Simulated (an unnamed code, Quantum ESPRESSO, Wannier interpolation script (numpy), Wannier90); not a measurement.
# Berry curvature and Hall response of Ni, part 3 of 3

Wanted: a Wannier model of Ni with spin–orbit coupling, checked against the run, and its Hall response.

Quantum ESPRESSO and Wannier90; PBEsol, plane waves, spinors with spin–orbit coupling; Wannier interpolation.

So far. Step 2 (The state with spin–orbit coupling): The run ends ferromagnetic, in the typed pattern.

### 10. Sums over the zone

Level of this step: Wannier interpolation of PBEsol plane-wave DFT on spinors with spin-orbit coupling, PseudoDojo norm-conserving fully relativistic potentials; rigid bands, intrinsic parts; majority spin along the axis (Wannier interpolation script (numpy)).

Now the model is summed over the zone. Several meshes show the convergence; the finer ones use the symmetry of the state to skip equivalent points.

A script takes Wannier90's subspace and gauge as they are, with no iterations of its own, and reads the exact spin matrices. Pairs of states closer than 0.02 eV are damped in the spin and orbital sums (the key broadening serves the optics alone). Meshes are rounded to multiples of the Wannier mesh, and the results are averaged over the point group, which imposes its zeros and equalities. Vectors are given as (σ_yz, σ_zx, σ_xy). The axis is that of the majority spin, which the programs print as a positive magnetization (up less down electrons); the magnetic moment of electrons points against their spin, so papers that count along it give the other sign.

berry.in reads:

```
seed = w
model = wannier90
reduce_mesh = true
fermi_energy = 18.31163
temperature = 300
threads = 4
electrons = 10
moments = -0.000 0.000 0.759
meshes = 49 49 49  105 105 105  154 154 154
outer_window = 8.96 59.66
frozen_window = 8.96 21.31
broadening = 0.1
plane = -0.0 -0.5 -0.5  0 1 0  0 0 1
plane_points = 61
node_window = 0.2
node_mesh = 14
```

The run is started by

```sh
python berry.py berry.in
```

Log:

```text
Wannier interpolation of Berry-phase quantities

 bands 38, functions 18, k-points 343 (7 7 7), neighbours 8
 states in the outer window: 22 to 36; frozen: 10 to 12
 subspace: Omega_I = 10.4966 A^2 [...]; least singular value of the projections 2.44e-01; [...]; share on the trial orbitals 0.9727
 total spread 17.1411 A^2
   n      centre (A)                     spread (A^2)
   1    0.0000    0.0000    0.0000     1.3823
   2    0.0000    0.0000    0.0000     1.3923
   3    0.0000    0.0000    0.0000     1.7134
   4    0.0000    0.0000    0.0000     1.7263
   5    0.0000    0.0000    0.0000     1.7133
   6    0.0000    0.0000    0.0000     1.7263
[...]
sums are averaged over 16 operations of the point group (8 with time reversal)
 Fermi level of the model for 10 electrons at 300 K: 18.3299 eV (+18 meV from the typed one)
 model ready after 19 s

 anomalous Hall conductivity at the Fermi level (S/cm)
   mesh            T = 0: yz          zx          xy    |  T: yz          zx          xy       seconds   points summed
   49   49   49          0.0         0.0      2666.8  |         0.0         0.0      2251.0      34.4    117649
  105  105  105          0.0         0.0      2451.8  |         0.0         0.0      2493.0      29.3     98784
  154  154  154          0.0         0.0      2629.7  |         0.0         0.0      2300.6      83.1    286062
 mesh 49 49 49: spin Hall z:xy x:yz y:zx    1308.3    2211.1    2070.5; orbital    1161.7    1265.6    1301.1; Nernst   0.000   0.000  -1.808
 mesh 105 105 105: spin Hall z:xy x:yz y:zx    1322.2    2195.5    2061.1; orbital    1168.4    1264.4    1290.2; Nernst   0.000   0.000  -5.703
 mesh 154 154 154: spin Hall z:xy x:yz y:zx    1316.5    2195.0    2059.1; orbital    1168.0    1269.1    1286.8; Nernst   0.000   0.000  -1.740
 largest part removed by the averaging on the shifted mesh 49 49 49 (noise of model and mesh): ahc 49, shc 46, ohc 49

 at the Fermi level, T = 300 K: states below 10.000, density of states 1.711 /eV a cell
 anomalous Nernst conductivity yz zx xy (A/(m K)):     0.000     0.000    -1.740
 plasma energies xx yy zz (eV):    6.692    6.692    6.665
 spin moment of the model (muB):    0.000    0.000    0.667
 orbital moment about the atoms (muB):   0.0000   0.0000   0.0575
 spin Hall conductivity ((hbar/e) S/cm); rows current, columns field
   x         0.0        0.0        0.0
             0.0        0.0     2195.0
             0.0    -2059.1        0.0
   y         0.0        0.0    -2195.0
             0.0        0.0        0.0
          2059.1        0.0        0.0
   z         0.0     1316.5        0.0
         -1316.5        0.0        0.0
             0.0        0.0        0.0
 orbital (atom-centred) Hall conductivity ((hbar/e) S/cm); rows current, columns field
   x         0.0        0.0        0.0
             0.0        0.0     1269.1
             0.0    -1286.8        0.0
   y         0.0        0.0    -1269.1
             0.0        0.0        0.0
          1286.8        0.0        0.0
   z         0.0     1168.0        0.0
         -1168.0        0.0        0.0
             0.0        0.0        0.0
[...]
curvature map on 61 x 61 points: largest |Omega| x y z (A^2)      729.7      525.5      526.0

 touching points of neighbouring bands within 0.2 eV: 29 found (15 s; the search isn't exhaustive)
    k (fractional)              lower band  E-EF (eV)  Chern number
   0.1073   0.1073  -0.2609       11      -0.014 line or unresolved
  -0.1073  -0.1073   0.2609       11      -0.014 line or unresolved
   0.3668   0.3668   0.0000       11      -0.015       +1
   0.4731   0.4668  -0.0601        8       0.072 line or unresolved
  -0.0054   0.3826   0.3881       10       0.079       -1
   0.3826  -0.0054   0.3881       10       0.079       -1
   0.3682   0.3682   0.2609       11      -0.014 line or unresolved
  -0.3682  -0.3682  -0.2609       11      -0.014 line or unresolved
  -0.1073  -0.3682   0.0000       11      -0.014 line or unresolved
  -0.3682  -0.1073   0.0000       11      -0.014 line or unresolved
   0.4678   0.4719  -0.0603        8       0.071 line or unresolved
   0.1073   0.3682   0.0000       11      -0.014 line or unresolved
   0.3682   0.1073   0.0000       11      -0.014 line or unresolved
  -0.3668  -0.3668   0.0000       11      -0.015       -1
  -0.3675  -0.0526  -0.4201        9      -0.092 line or unresolved
  -0.0526  -0.3675  -0.4201        9      -0.092 line or unresolved
   0.3673  -0.0528   0.3145        9      -0.093 line or unresolved
  -0.0528   0.3673   0.3145        9      -0.093 line or unresolved
  -0.0442   0.4558   0.5000        8       0.054       -1
   0.4558  -0.0442   0.5000        8       0.054       -1
  -0.4006  -0.0326  -0.3875        9      -0.081       -1
  -0.0326  -0.4006  -0.3875        9      -0.081       -1
  -0.4000  -0.4000   0.0000        8       0.039       +1
   0.3783   0.3783   0.0000       10       0.005 line or unresolved
  -0.3783  -0.3783   0.0000       10       0.005 line or unresolved
   0.0442  -0.4558  -0.5000        8       0.054       +1
  -0.4558   0.0442  -0.5000        8       0.054       +1
   0.4651  -0.4756  -0.0105        8       0.072 line or unresolved
  -0.4756   0.4651  -0.0105        8       0.072 line or unresolved

 done after 186 s
```

Run time: 3.1 min. Hardware: 4 threads of Arm Neoverse N1, shared host; peak memory 0.39 GiB.

The model follows the run's bands within 1.5 eV of the Fermi energy to 14 meV r.m.s. and 96 meV at worst, inside the 50 and 400 meV that were set as limits.

On the meshes from coarse to fine the Hall conductivity along the spin axis at 300 K reads 2251, 2493 and 2301 S/cm. The last step changes it by about 8 %.

On the meshes from coarse to fine the spin Hall component z:xy at 300 K reads 1308, 1322 and 1316 (hbar/e) S/cm. The last step changes it by under 1 %, so at the Fermi energy the sum has settled for this model.

T = 300 K, mesh [154, 154, 154]. Anomalous Hall conductivity, xy against shift of the Fermi energy, zero at the neutral filling:

```csv
shift of the Fermi energy (eV),"anomalous Hall conductivity, xy (S/cm)"
-1.4,-670
-1.2,-682
-1.0,-1568
-0.8,-2739
-0.6,-1410
-0.4,-332
-0.2,323
0.0,2301
0.2,1326
0.4,446
0.6,213
0.8,137
1.0,96.6
1.2,71.7
1.4,55.4
```

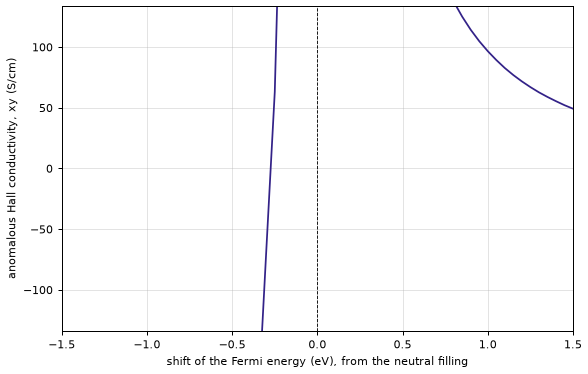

Anomalous Hall conductivity, xy against shift of the Fermi energy. Below 1 eV the curve runs off the scale.

T = 300 K, mesh [154, 154, 154]. Table of spin Hall conductivity, z:xy by shift of the Fermi energy, zero at the neutral filling:

```csv
shift of the Fermi energy (eV),"spin Hall conductivity, z:xy ((hbar/e) S/cm)"
-1.4,-605
-1.2,-241
-1.0,96.1
-0.8,1256
-0.6,340
-0.4,264
-0.2,492
0.0,1316
0.2,905
0.4,344
0.6,204
0.8,150
1.0,118
1.2,96.2
1.4,80.3
```

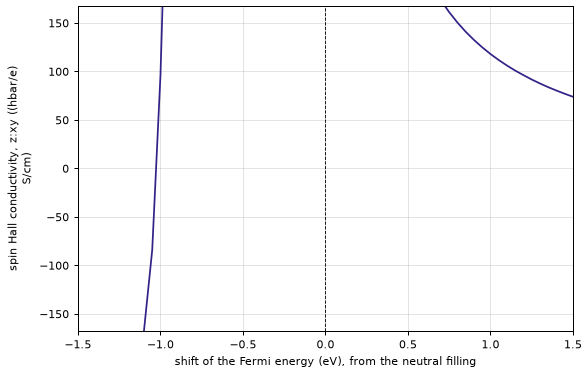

Spin Hall conductivity, z:xy against shift of the Fermi energy. Below 1 eV the curve runs off the scale.

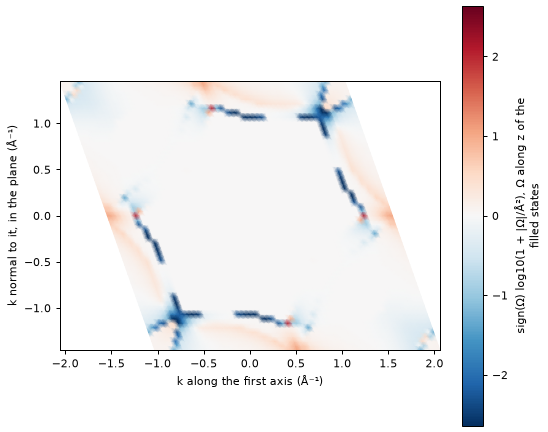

Sign(Ω) log10(1 + |Ω|/Å²), Ω along z of the filled states over k along [0.0, 1.0, 0.0] and k along [0.0, 0.0, 1.0].

Touching points found near the Fermi energy:

```csv
k1,k2,k3,lower band of the model,E - EF (eV),Chern number (0: line or unresolved)
0.1073,0.1073,-0.2609,11,-0.014,0
-0.1073,-0.1073,0.2609,11,-0.014,0
0.3668,0.3668,0,11,-0.015,1
0.4731,0.4668,-0.0601,8,0.072,0
-0.0054,0.3826,0.3881,10,0.079,-1
0.3826,-0.0054,0.3881,10,0.079,-1
0.3682,0.3682,0.2609,11,-0.014,0
-0.3682,-0.3682,-0.2609,11,-0.014,0
-0.1073,-0.3682,0,11,-0.014,0
-0.3682,-0.1073,0,11,-0.014,0
0.4678,0.4719,-0.0603,8,0.071,0
0.1073,0.3682,0,11,-0.014,0
0.3682,0.1073,0,11,-0.014,0
-0.3668,-0.3668,0,11,-0.015,-1
-0.3675,-0.0526,-0.4201,9,-0.092,0
-0.0526,-0.3675,-0.4201,9,-0.092,0
0.3673,-0.0528,0.3145,9,-0.093,0
-0.0528,0.3673,0.3145,9,-0.093,0
-0.0442,0.4558,0.5,8,0.054,-1
0.4558,-0.0442,0.5,8,0.054,-1
-0.4006,-0.0326,-0.3875,9,-0.081,-1
-0.0326,-0.4006,-0.3875,9,-0.081,-1
-0.4,-0.4,0,8,0.039,1
0.3783,0.3783,0,10,0.005,0
-0.3783,-0.3783,0,10,0.005,0
0.0442,-0.4558,-0.5,8,0.054,1
-0.4558,0.0442,-0.5,8,0.054,1
0.4651,-0.4756,-0.0105,8,0.072,0
-0.4756,0.4651,-0.0105,8,0.072,0
```

### 11. Spin Hall conductivity by postw90

postw90 gives one component by its own formula, as a check of size and sign.

w.win reads:

```
(the same file with)
berry = true
berry_task = shc
shc_method = qiao
berry_kmesh = 42 42 42
shc_alpha = 1
shc_beta = 2
shc_gamma = 3
kubo_adpt_smr = false
kubo_smr_fixed_en_width = 0.1
fermi_energy_min = 17.3116
fermi_energy_max = 19.3116
fermi_energy_step = 0.1
```

The run is started by

```sh
OMP_NUM_THREADS=1 mpirun -n 4 postw90.x w > shc.out
```

Log:

```text
[excerpt: banners, tables of k-points and intermediate centres left out]
                                    SYSTEM
                                    ------
                              Lattice Vectors (Ang)
                    a_1     0.000000   1.761935   1.761935
                    a_2     1.761935   0.000000   1.761935
                    a_3     1.761935   1.761935   0.000000
                   Unit Cell Volume:      10.93955  (Ang^3)
                        Reciprocal-Space Vectors (Ang^-1)
                    b_1    -1.783035   1.783035   1.783035
                    b_2     1.783035  -1.783035   1.783035
                    b_3     1.783035   1.783035  -1.783035
 *----------------------------------------------------------------------------*
 |   Site       Fractional Coordinate          Cartesian Coordinate (Ang)     |
 +----------------------------------------------------------------------------+
 | ni   1   0.00000   0.00000   0.00000   |    0.00000   0.00000   0.00000    |
 *----------------------------------------------------------------------------*
 *-------------------------------- POSTW90 -----------------------------------*
 |  Number of Wannier Functions               :                18             |
 |  Number of electrons per state             :                 1             |
 |  Scissor shift applied to conduction bands :             0.000             |
 |  Number of valence bands                   :       not defined             |
 |  Fermi energy     :      21 steps from   17.312 to   19.312 eV             |
 |  Output verbosity (1=low, 5=high)          :                 1             |
 |  Timing Level (1=low, 5=high)              :                 1             |
 |  Optimisation (0=memory, 3=speed)          :                 3             |
[... cut ...]
 +----------------------------------------------------------------------------+
 | Completeness relation is fully satisfied [Eq. (B1), PRB 56, 12847 (1997)]  |
 +----------------------------------------------------------------------------+
 |                  b_k Vectors (Ang^-1) and Weights (Ang^2)                  |
 |                  ----------------------------------------                  |
 |            No.         b_k(x)      b_k(y)      b_k(z)        w_b           |
 |            ---        --------------------------------     --------        |
 +----------------------------------------------------------------------------+
 |                           b_k Directions (Ang^-1)                          |
 |                           -----------------------                          |
 |            No.           x           y           z                         |
 |            ---        --------------------------------                     |
 +----------------------------------------------------------------------------+
 Reading restart information from file w.chk :
 written on   at 19:27:10 ... done
 Reading overlaps from w.mmn in get_AA_R
 Reading spin matrices from w.spn in get_SS_R : Created
 Reading spin matrices from w.spn in get_SHC_R : Created
 Reading overlaps from w.mmn in get_SHC_R
 Properties calculated in module  b e r r y
   * Spin Hall Conductivity
     Qiao's SHC (Phys.Rev.B 98.214402)
     Fermi energy scan
 Calculation started
 Interpolation grid: 42 42 42
 Using fixed smearing
       fixed smearing width    0.100 eV
 Output data files related to Spin Hall conductivity:
   * w-shc-fermiscan.dat
 All done: postw90 exiting
```

T = 0 K, mesh [42, 42, 42]. Table of spin Hall conductivity, z:xy by shift of the Fermi energy, zero at the Fermi energy typed for the model:

```csv
shift of the Fermi energy (eV),"spin Hall conductivity, z:xy ((hbar/e) S/cm)"
-1.000,72.6
-0.900,416
-0.800,988
-0.700,740
-0.600,303
-0.500,214
-0.400,241
-0.300,284
-0.200,381
-0.100,487
0.000,1098
0.100,862
0.200,838
0.300,521
0.400,326
0.500,235
0.600,182
0.700,161
0.800,133
0.900,112
1.000,98.8
```

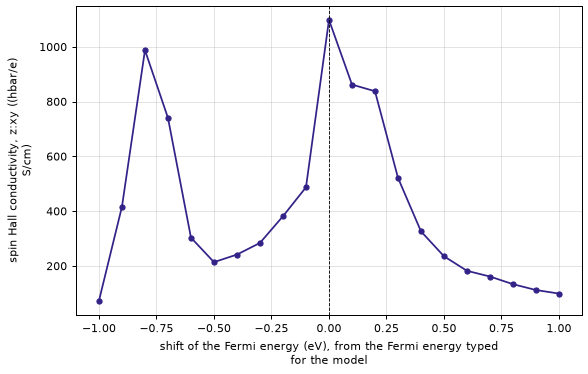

Spin Hall conductivity, z:xy, plotted against shift of the Fermi energy.

The scan is centred on the Fermi energy typed for the model. At zero temperature and on this coarse mesh it is a rough check: at zero shift it gives 1098, and the dense sum at 300 K gave 1316 for this component. The two also damp close pairs of states differently (0.1 and 0.02 eV), which matters where spin–orbit splittings are that small.

### 12. A check by hand

The volume an atom is 10.94 Å³, and its cube root, d = 2.22 Å, serves as a length scale. One conductance quantum over that length gives (e²/h)/d = 3.874×10⁻⁵ S / 2.22×10⁻⁸ cm = 1745 S/cm. The computed 2301 S/cm is 1.32 of that. For a sample with a resistivity of 50 μΩ cm (σ = 2×10⁴ S/cm, a value assumed for the example) the Hall angle would be 2301/20000 = 12 %.

### 13. Outcome

| Quantity | Value |
| --- | --- |
| state | ferromagnetic |
| anomalous Hall conductivity at 300 K (yz, zx, xy) | 0, 0, 2301 S/cm |
| anomalous Nernst conductivity at 300 K | 0, 0, -1.7 A/(m K), in doubt |
| spin Hall conductivity z:xy (spin:current,field) at 300 K | 1316 (hbar/e) S/cm |
| Wannier functions | 18, miss along the path 14 meV r.m.s. near the Fermi energy |

In words: At 300 K the intrinsic Hall conductivity along the spin axis is 2301 S/cm. The spin Hall conductivity z:xy is 1316 (hbar/e) S/cm, of the size found in the strongest spin Hall conductors. Within ±1.0 eV this spin Hall component is largest in size, about 1316, with the Fermi energy shifted by 0.00 eV; away from zero shift the mesh wasn't checked. In doubt: the Nernst value (not converged in the mesh). A shift of the Fermi energy by ±0.1 eV moves the largest component between 1215 and 2301 S/cm, so doping, disorder or another functional can change it much. The curvature is concentrated in small spots (up to 526 Å² on the map), which is why the sums need dense meshes. The search found 11 touching points with a Chern number within 0.2 eV of the Fermi energy; their charges sum to -3, so the list is not whole. In the results only the spin Hall component with the spin along the moments is given; where spin–orbit splittings are small, it also hangs on the damping of close pairs (0.02 eV here). Only the intrinsic part is computed; wherever there are carriers, scattering adds side-jump and skew parts of either sign. The typed magnetic state was kept.

Computed beside measured (counted along the magnetisation):

```csv
run,computed (S/cm),measured,ratio
PBEsol,-2301,-646,3.56
```

**Verdict.** The last run gives 3.56 of the measured value, a clear miss. The cited paper computes -2203 S/cm itself, close to the value here, so the miss is not peculiar to this run. The direction of the moments in the measurement isn't matched here. Measured values hold side-jump and skew-scattering parts, disorder and temperature, and differ between samples; the intrinsic part is sensitive to where the functional puts states near the Fermi energy.

[Logs and program files are shortened in this print: banners, set-up blocks, solver, clock and traceback lines can be left out without a mark of their own.]

[Logs are printed without paths, hosts, clocks, repeated set-up lines and the standing remarks that a program may print on its own settings, such as how far it seeks lower states.]

[Hosts, paths, dates, database ids (printed as entryN), source tags and the programs' standing remarks are cut or masked in the printed files.]

[Where a cell is said to come from a database of computed structures, the database is the Materials Project.]

[Lattice constants of own cells that a recipe calls measured were typed without a cited source.]

[This study's Quantum ESPRESSO runs used version 7.5.]
